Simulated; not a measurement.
## CaB2: single-point calculation

- system: CaB2 (P6/mmm, 3 atoms in the cell)
- method: DFT PBE, scalar-relativistic, plane waves, PAW, no spin polarisation

The structure derives from a Materials Project entry. It belongs to a series of runs on one base structure; here: structure listed in a database for this formula (P6/mmm, No. 191). Figures and captions count atoms from 1; the log counts them from 0 in places.

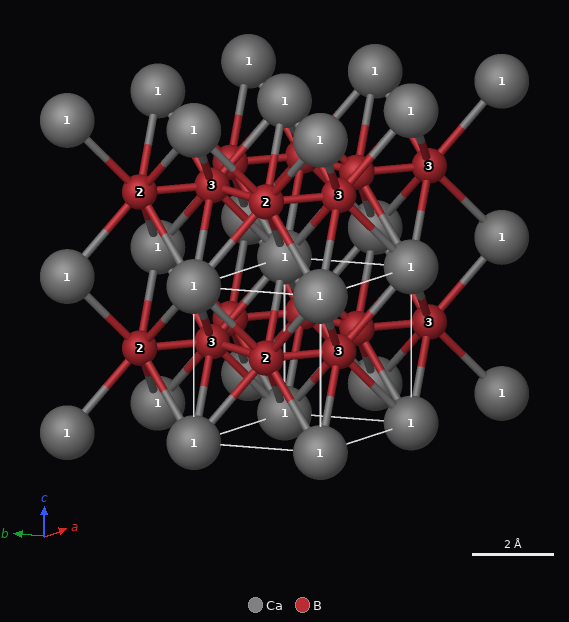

**Figure 1.** The structure (ball-and-stick view of the cell of the calculation, repeated 2 × 2 × 2, seen at an oblique angle; atoms are numbered from 1 in the order of the input). Near neighbours in the crystal (not all of them lie inside the picture): Ca has 12 B at 2.76 Å; B has 3 B at 1.86 Å and 6 Ca at 2.76 Å.

Input
```yaml
crystal:
  lattice:
    - [3.2264302843, 0.0, 0.0]
    - [-1.6132151421, 2.7941705897, 0.0]
    - [0.0, 0.0, 4.067392]
  atoms:
    - { symbol: Ca, position: [0.0, 0.0, 0.0] }
    - { symbol: B, position: [0.33333333, 0.66666667, 0.5] }
    - { symbol: B, position: [0.66666667, 0.33333333, 0.5] }
basis:
  ecutwfc: 420
kpoints:
  mp_grid: { grid: [6, 6, 4] }
hamiltonian:
  xc: pbe
scf:
  occupations: { method: gaussian, width: 0.1 }
  lower_state_search: "off"
output:
  forces: true
  stress: true
  eigenvalues: true
```

Run on 1 thread of Arm Neoverse V1, 24 GiB of memory available, shared host.

Command:
```bash
dft run input.yaml --threads 1 --pin off --max-ram 2560MiB --backend cpu --events-out ev --progress --plain --runs-dir out
```

Log
```
Engine: dft, aarch64-unknown-linux-gnu
Pseudopotentials: kind: paw
Pseudopotential: Ca, paw, valence charge 10, recommended cutoff 420 eV (normal), Ca.paw
Pseudopotential: B, paw, valence charge 3, recommended cutoff 420 eV (normal), B.paw
Functional definition: PBE
  parameter kappa = 0.804
  parameter beta = 0.06672455060314922
  exchange = pbe_x(kappa = kappa, mu = beta*pi^2/3)
  correlation = pbe_c(beta = beta)
Crystal: 3 atoms, lattice volume = 36.668 Å³
Basis set: ecut = 420 eV, 745 PW (Γ), exchange–correlation on 48×48×60 points (8 copies of the dense FFT grid, shifted against one another)
Bands: 12, of which v1, the nominal top of the filled ones, is band 8 counted from 1 (7 counted from 0)
Symmetry: 24 space group operations
Space group: P6/mmm (ITA 191), of the structure as read, at distance tolerance 3.3e-5 Å
k-points: 21 of 144
Non-local potential: Ca, projectors of the file, l = 0: 3, l = 1: 2, l = 2: 2
Non-local potential: B, projectors of the file, l = 0: 2, l = 1: 2, l = 2: 1
PAW form: soft (Blöchl's): semilocal exchange-correlation on the pseudo side does not see the compensation charge
PAW one-centre angular grid: Ca, 110 points (default); XC on 64 Gauss nodes
PAW one-centre angular grid: B, 110 points (default); XC on 64 Gauss nodes
Initial density: superposition of atomic densities (neutral atoms: chi_scale 0, normalization atom), corrected by the library's trained network
Initial wavefunctions: pseudopotential atomic-orbital guess
Functional: x = pbe(κ = 0.804, μ = 0.2195149727645171), c = pbe(β = 0.06672455060314922)
SCF iter   1: F=—  HF=-2129.104508 eV  |F-HF|=—  |Δ(HF+E_count)|=         —  Δρ=7.53e-3  dr2=6.36e-2  ethr=1.77e-3  ⟨swp⟩=6.2  Hψ=1738  notcnv=0
preconditioner: auto → none  [insulator: Δε(μ)=0.177 eV  Ē_g=15.334 eV  σ=0.100 eV  W_gap=0.71  n_scr=8 (ndim 8)  ℏωp=22.9 eV  f_vac=0.000  D(μ)=0.92/eV (n_scr^D=2)  ε∞_Penn≈3.2]
SCF iter   2: F=—  HF=-2129.109353 eV  |F-HF|=—  |Δ(HF+E_count)|=   4.85e-3  Δρ=1.04e-2  dr2=1.03e-1  ethr=3.97e-4  ⟨swp⟩=2.3  Hψ=549  notcnv=0  defer=1
SCF iter   3: F=—  HF=-2129.092682 eV  |F-HF|=—  |Δ(HF+E_count)|=   1.67e-2  Δρ=1.81e-3  dr2=1.75e-3  ethr=3.97e-4  ⟨swp⟩=2.0  Hψ=354  notcnv=0  defer=1
SCF iter   4: F=—  HF=-2129.093189 eV  |F-HF|=—  |Δ(HF+E_count)|=   5.07e-4  Δρ=1.86e-3  dr2=3.26e-3  ethr=1.09e-5  ⟨swp⟩=2.0  Hψ=329  notcnv=0  defer=1
SCF iter   5: F=—  HF=-2129.092655 eV  |F-HF|=—  |Δ(HF+E_count)|=   5.34e-4  Δρ=5.48e-4  dr2=2.65e-4  ethr=1.09e-5  ⟨swp⟩=1.5  Hψ=276  notcnv=0  defer=1
SCF iter   6: F=—  HF=-2129.092611 eV  |F-HF|=—  |Δ(HF+E_count)|=   4.47e-5  Δρ=1.07e-4  dr2=9.20e-6  ethr=1.66e-6  ⟨swp⟩=1.1  Hψ=256  notcnv=0  defer=1
SCF iter   7: F=—  HF=-2129.092621 eV  |F-HF|=—  |Δ(HF+E_count)|=   1.04e-5  Δρ=1.98e-5  dr2=2.96e-7  ethr=5.75e-8  ⟨swp⟩=1.7  Hψ=276  notcnv=0  defer=1
SCF iter   8: F=-2129.092621 eV  HF=-2129.092621 eV  |F-HF|=6.09e-10  |Δ(HF+E_count)|=   2.08e-8  Δρ=1.08e-6  dr2=8.04e-10  ethr=6.25e-10  ⟨swp⟩=5.1  Hψ=1008  notcnv=0
SCF 1 converged in 8 iterations: F = -2129.092621 eV  dr2 = 8.04e-10
  greatest PAW one-centre occupation: 0.995 electrons in one spin orbital (limit 2), on the Ca atom at site 0 (counted from 0), in its partial waves of l = 0
SCF converged after 8 iterations
Free energy (F): -2129.092621 eV
Harris-Foulkes:  -2129.092621 eV  (|F-HF|=6.09e-10)
Internal energy: -2129.079338 eV  (E = F + TS)
E sigma→0 (E₀):  -2129.085980 eV
Entropy (-TS):   -0.013283 eV (-4.428 meV/atom)
Fermi energy:    9.326080 eV
--- Per-component energies (eV) ---
  E_band       = -85.955611
  E_kinetic    = 374.088627
  E_local      = -659.444884  (includes V_loc(G=0)·N_el)
  E_nonlocal   = 87.039080
  E_hartree    = 215.008864
  E_xc         = -201.618652
  E_vxc        = -247.741844  (∫ρ·V_xc dr)
  E_paw        = -1015.561568  (= ΣΔE_a)
  E_vpaw       = -69.913991  (= ΣTr[D̂ρ^β])
  E_aug_tail   = -0.000011  (compensation charges beyond the density's cutoff)
  E_ewald      = -928.590795
  E_smearing   = -0.013283  (= −TS)
  E_closure    = 0.000000  (closes the sum)
  Σ components = -2129.092621   (vs F -2129.092621, Δ=0.00e0)
--- Forces (eV/Å), atoms counted from 1 ---
  atom   1  Ca     0.00000000    -0.00000000     0.00000000
  atom   2  B     -0.00000000    -0.00000000    -0.00000000
  atom   3  B      0.00000000     0.00000000     0.00000000
  max |Σ_I F_I| component: 1.48e-16 eV/Å
--- Stress (GPa, compression-positive) ---
       -0.181155      -0.000000       0.000000
       -0.000000      -0.181155       0.000000
        0.000000       0.000000      -0.399588
  P = ⅓ Tr σ = -0.2540 GPa (-2.540 kbar)
--- Band table (eV; the first three rows and the last of 21) ---
  k-point 0: bands = ["-30.4462", "-11.4374", "-11.2425", "-11.2425", "-1.0541", "7.5398", "9.7107", "9.7107", "9.7237", "14.7108", "14.7108", "15.5553"]
  k-point 1: bands = ["-30.4439", "-11.5114", "-11.2397", "-11.2397", "-0.5993", "5.8501", "9.9616", "9.9616", "11.4726", "14.0691", "14.0691", "14.1970"]
  k-point 2: bands = ["-30.4415", "-11.5833", "-11.2369", "-11.2369", "-0.0335", "4.6556", "10.2844", "10.2844", "12.7293", "13.4023", "13.4023", "13.5950"]
  k-point 20: bands = ["-30.3164", "-11.7508", "-11.7508", "-11.3435", "3.1712", "3.1712", "5.9491", "8.9668", "8.9668", "15.1868", "16.0221", "16.0221"]
```

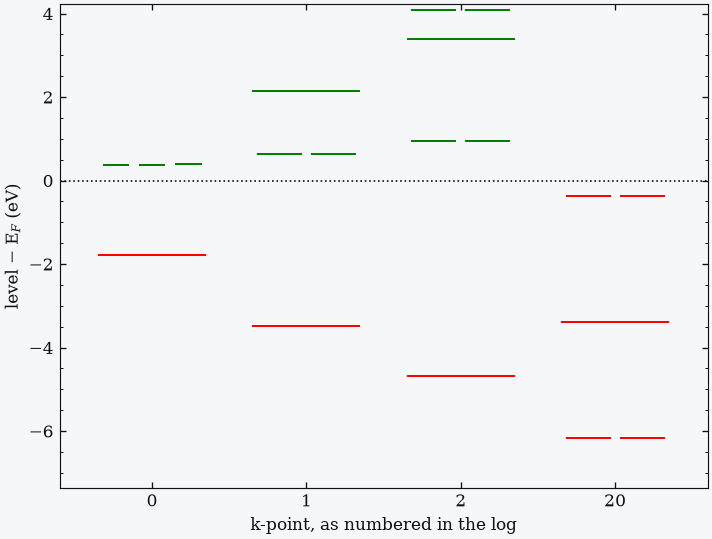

**Figure 2.** Kohn–Sham levels near the Fermi level (dotted) at the few k-points that the log prints; levels within 0.02 eV of each other stand side by side. The system is metallic on the full mesh.

Results in brief

- outcome: converged
- space group (tolerance 0.01 Å): P6/mmm (191)
- electrons treated: 16
- free energy: −2129.0926 eV
- Fermi energy: 9.326 eV
- gap on the k-point mesh: none (metallic)
- pressure: −0.25 GPa
- largest force (length of the vector): under 0.001 eV/Å
- wall time: 0.96 s
- peak memory: 0.26 GiB
